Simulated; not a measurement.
Single-point calculation of BiF₃

BiF₃ (4 atoms in the cell), computed with DFT, PBEsol, plane waves, PAW, no spin polarisation.

The structure derives from an entry of the Crystallography Open Database. The geometry comes from this level: r2scan-rvv10. It belongs to a series of runs on one base structure; here: scf.occupations = methfessel_paxton 0.001. Figures and captions count atoms from 1; the log counts them from 0 in places.

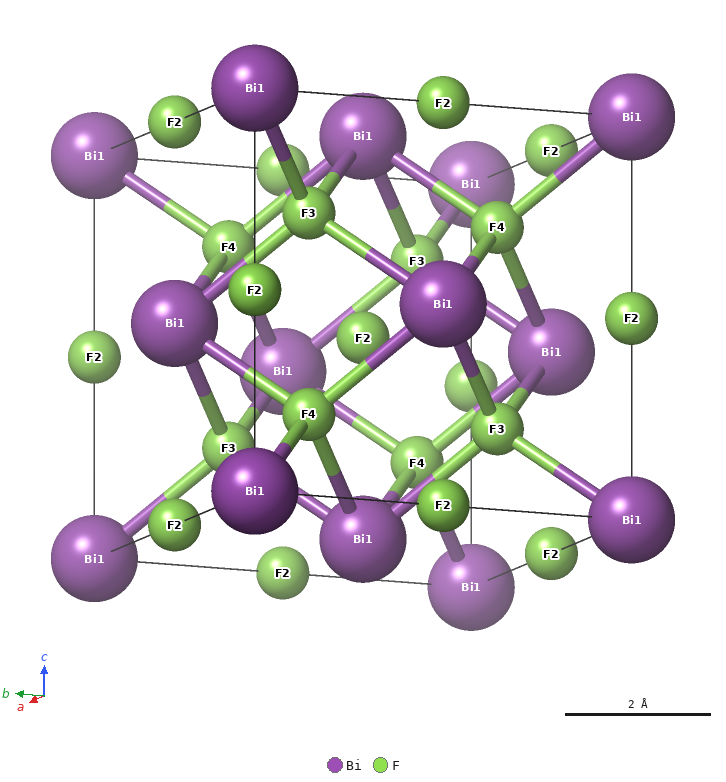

**Figure 1.** The input geometry (ball-and-stick view of the cell 4 times as large as that of the calculation, set on its symmetry axes, seen at an oblique angle; atoms are numbered from 1 in the order of the input). An atom can appear more than once, as a periodic image.

**Input file**
```yaml
crystal:
  lattice:
    - [0.0, 2.8429606121, 2.8429606121]
    - [2.8429606121, 0.0, 2.8429606121]
    - [2.8429606121, 2.8429606121, 0.0]
  atoms:
    - { symbol: Bi, position: [0.0, 0.0, 0.0] }
    - { symbol: F, position: [0.5, 0.5, 0.5] }
    - { symbol: F, position: [0.25, 0.25, 0.25] }
    - { symbol: F, position: [0.75, 0.75, 0.75] }
kpoints:
  mp_grid: { grid: [6, 6, 6] }
hamiltonian:
  xc: pbesol
scf:
  occupations: { method: methfessel_paxton, width: 0.001 }
  n_extra_bands: 5
output:
  forces: true
  stress: true
  eigenvalues: true
```

Launch command:
```bash
dft run input.yaml --threads 4 --pin off --max-ram 3686MiB --backend cpu --events-out ev --progress --plain --runs-dir out
```

**Log**
```
scf.n_extra_bands = 5 over 18 filled bands (N_el = 36.0): the run solves 23 bands
Engine: dft, aarch64-unknown-linux-gnu
Pseudopotentials: kind: paw
Pseudopotential: Bi, paw, valence charge 15, recommended cutoff 420 eV (normal), Bi.paw
Pseudopotential: F, paw, valence charge 7, recommended cutoff 420 eV (normal), F.paw
Functional definition: PBEsol
  exchange = pbesol_x
  correlation = pbesol_c
Crystal: 4 atoms, lattice volume = 45.956 Å³
Basis set: ecut = 420 eV, 893 PW (Γ), exchange–correlation on 54×54×54 points (8 copies of the dense FFT grid, shifted against one another)
Bands: 23, of which v1, the nominal top of the filled ones, is band 18 counted from 1 (17 counted from 0)
Symmetry: 48 space group operations
Space group: Fm-3m (ITA 225), of the structure as read, at distance tolerance 3.6e-5 Å
k-points: 16 of 216
Non-local potential: Bi, projectors of the file, l = 0: 2, l = 1: 2, l = 2: 2, l = 3: 2
Non-local potential: F, projectors of the file, l = 0: 2, l = 1: 2, l = 2: 1
PAW form: soft (Blöchl's): semilocal exchange-correlation on the pseudo side does not see the compensation charge
PAW frozen core: Bi, regenerated for the run's functional, and the local potential with it (the file was generated under x = pbe(κ = 0.804, μ = 0.2195149727645171), c = pbe(β = 0.06672455060314922))
PAW frozen core: F, regenerated for the run's functional, and the local potential with it (the file was generated under x = pbe(κ = 0.804, μ = 0.2195149727645171), c = pbe(β = 0.06672455060314922))
PAW one-centre angular grid: Bi, 590 points (default); XC on 64 Gauss nodes
PAW one-centre angular grid: F, 110 points (default); XC on 64 Gauss nodes
Initial density: superposition of atomic densities (neutral atoms: chi_scale 0, normalization atom), corrected by the library's trained network
Initial wavefunctions: pseudopotential atomic-orbital guess
Functional: x = pbesol(κ = 0.804, μ = 0.12345679012345678), c = pbesol(β = 0.046)
SCF iter   1: F=—  HF=-14643.815872 eV  |F-HF|=—  |Δ(HF+E_count)|=         —  Δρ=1.89e-2  dr2=1.06e-1  ethr=1.77e-3  ⟨swp⟩=6.8  Hψ=1682  notcnv=0
preconditioner: auto → none  [insulator: Δε(μ)=4.061 eV  Ē_g=20.482 eV  σ=0.001 eV  W_gap=1.00  n_scr=14 (ndim 8)  ℏωp=32.9 eV  f_vac=0.000  D(μ)=0.00/eV (n_scr^D=0)  ε∞_Penn≈3.6]
SCF iter   2: F=—  HF=-14643.787688 eV  |F-HF|=—  |Δ(HF+E_count)|=   2.82e-2  S|Δr|=    0.00e0  Δρ=3.13e-3  dr2=5.32e-3  ethr=2.95e-4  ⟨swp⟩=2.6  Hψ=733  notcnv=0  defer=15
SCF iter   3: F=—  HF=-14643.786428 eV  |F-HF|=—  |Δ(HF+E_count)|=   1.26e-3  S|Δr|=    0.00e0  Δρ=8.77e-4  dr2=4.05e-4  ethr=1.48e-5  ⟨swp⟩=2.6  Hψ=535  notcnv=0  defer=16
SCF iter   4: F=—  HF=-14643.786331 eV  |F-HF|=—  |Δ(HF+E_count)|=   9.73e-5  S|Δr|=    0.00e0  Δρ=7.53e-5  dr2=1.33e-6  ethr=1.12e-6  ⟨swp⟩=3.1  Hψ=588  notcnv=0  defer=16
SCF iter   5: F=—  HF=-14643.786337 eV  |F-HF|=—  |Δ(HF+E_count)|=   6.08e-6  S|Δr|=    0.00e0  Δρ=2.21e-5  dr2=6.57e-8  ethr=2.78e-10  ⟨swp⟩=9.8  Hψ=2095  notcnv=0
SCF iter   6: F=-14643.786337 eV  HF=-14643.786337 eV  |F-HF|=1.13e-9  |Δ(HF+E_count)|=   8.59e-8  S|Δr|=    0.00e0  Δρ=1.99e-6  dr2=1.23e-9  ethr=1.82e-10  ⟨swp⟩=2.3  Hψ=1328  notcnv=0
SCF 1 converged in 6 iterations: F = -14643.786337 eV  dr2 = 1.23e-9
  greatest PAW one-centre occupation: 0.991 electrons in one spin orbital (limit 2), on the Bi atom at site 0 (counted from 0), in its partial waves of l = 2
SCF converged after 6 iterations
Stability not checked: this state was not tested for a lower state beside it, because cold or Methfessel-Paxton smearing, or corrected tetrahedra, fill the levels in a way that the test cannot read (fill_not_monotonic; see scf.lower_state_search)
Free energy (F): -14643.786337 eV
Harris-Foulkes:  -14643.786337 eV  (|F-HF|=1.13e-9)
Internal energy: -14643.786337 eV  (E = F + TS)
E sigma→0 (E₀):  -14643.786337 eV
Fermi energy:    11.077606 eV
Step filling:    the computed levels leave a gap of 4.2688 eV = 4268.8 smearing widths at the electron count; against every level under it full and every level over it empty, smearing changes F+E_penalty+E_count by +0.00e0 meV and its σ→0 estimate by +0.00e0 meV
--- Per-component energies (eV) ---
  E_band       = -75.721196
  E_kinetic    = 918.781244
  E_local      = -2479.356432  (includes V_loc(G=0)·N_el)
  E_nonlocal   = 788.633029
  E_hartree    = 815.514090
  E_xc         = -387.984114
  E_vxc        = -450.495541  (∫ρ·V_xc dr)
  E_paw        = -11089.389955  (= ΣΔE_a)
  E_vpaw       = -484.317057  (= ΣTr[D̂ρ^β])
  E_aug_tail   = 0.005568  (compensation charges beyond the density's cutoff)
  E_ewald      = -3210.206847
  E_core_change = 0.217080  (= ΣΔE_core)
  E_smearing   = -0.000000  (= −TS)
  E_closure    = 0.000000  (closes the sum)
  Σ components = -14643.786337   (vs F -14643.786337, Δ=0.00e0)
--- Forces (eV/Å), atoms counted from 1 ---
  atom   1  Bi    -0.00000000     0.00000000     0.00000000
  atom   2  F      0.00000000    -0.00000000    -0.00000000
  atom   3  F      0.00000000     0.00000000     0.00000000
  atom   4  F     -0.00000000     0.00000000     0.00000000
  max |Σ_I F_I| component: 1.85e-17 eV/Å
--- Stress (GPa, compression-positive) ---
        0.716620      -0.000000      -0.000000
        0.000000       0.716620       0.000000
       -0.000000      -0.000000       0.716620
  P = ⅓ Tr σ = 0.7166 GPa (7.166 kbar)
--- Band table (eV; the first three rows and the last of 16) ---
  k-point 0: bands = ["-13.3441", "-12.4985", "-12.4985", "-12.4985", "-12.4434", "-12.4434", "-12.0813", "-10.0463", "1.7403", "5.4783", "5.4783", "5.4783", "5.9611", "5.9611", "5.9611", "7.7225", "7.7225", "7.7225", "15.1707", "15.1707", "15.1707", "22.7588", "22.7588"]
  k-point 1: bands = ["-13.2353", "-12.7381", "-12.4918", "-12.4918", "-12.4436", "-12.4436", "-11.8438", "-10.1025", "1.2358", "5.0468", "5.3481", "5.3481", "5.8465", "5.8465", "6.5040", "7.9759", "7.9759", "8.4418", "14.5896", "15.0799", "15.0799", "23.2892", "23.2892"]
  k-point 2: bands = ["-13.2096", "-12.7355", "-12.4840", "-12.4840", "-12.4383", "-12.4383", "-11.6493", "-10.2239", "0.3150", "5.0065", "5.1892", "5.1892", "5.5851", "5.5851", "7.5472", "8.4132", "8.4132", "8.7111", "14.0014", "14.9628", "14.9628", "24.3788", "24.3788"]
  k-point 15: bands = ["-13.2254", "-12.9608", "-12.5174", "-12.4419", "-12.4334", "-12.0003", "-11.5442", "-10.3343", "-0.5045", "4.0441", "4.0474", "5.3796", "6.6947", "6.8104", "7.2601", "8.1191", "8.6489", "8.9432", "14.3308", "15.4104", "15.7881", "22.7785", "23.5860"]
```

**Summary**

| quantity | value |
| --- | --- |
| outcome | converged |
| space group (tolerance 0.01 Å) | Fm-3m (225) |
| electrons treated | 36 |
| free energy | −14643.7863 eV |
| Fermi energy | 11.078 eV |
| gap on the k-point mesh | 4.27 eV |
| pressure | 0.72 GPa |
| largest force (length of the vector) | under 0.001 eV/Å |
| hardware | 4 threads of Arm Neoverse V1, 112 GiB of memory available, shared host |
| wall time | 0.6 s (CPU time 1.6 s) |
| peak memory | 0.3 GiB |

Settings chosen away from the usual ones: scf.occupations = methfessel_paxton 0.001. Spin–orbit coupling is left out, which matters for Bi.
